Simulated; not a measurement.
# Structure of Ag₂O

Ag₂O, cubic, space group Pn3̄m (No. 224); a = 4.707 Å. Cell and atoms were relaxed with PBEsol.

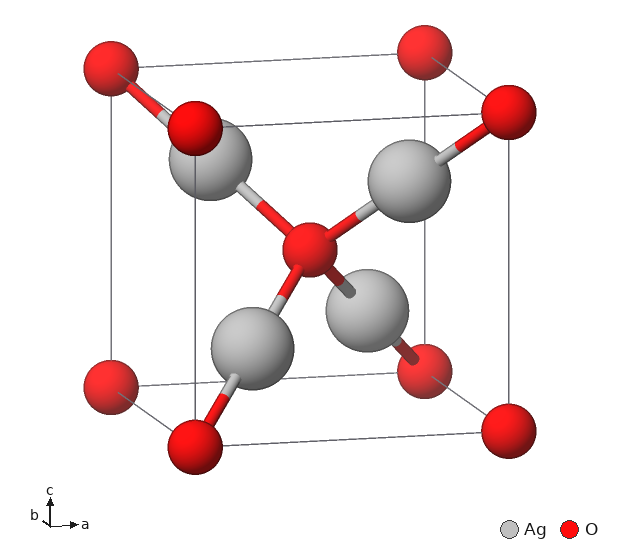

The frame is the conventional cell.

Around each Ag lie two O, in a straight line, 2.04 Å away. Each O is bound to four Ag. The bonds link all atoms into one three-dimensional net.

With 2 formula units in a cell of 104.3 Å³ the density is 7.38 g/cm³.

Cost of the run (cell relaxation, PBEsol, Ag2O, 6 atoms, k-mesh 10×10×10, cutoff 420 eV): 8.3 s of wall time on 8 threads of Arm Neoverse V2, shared host.
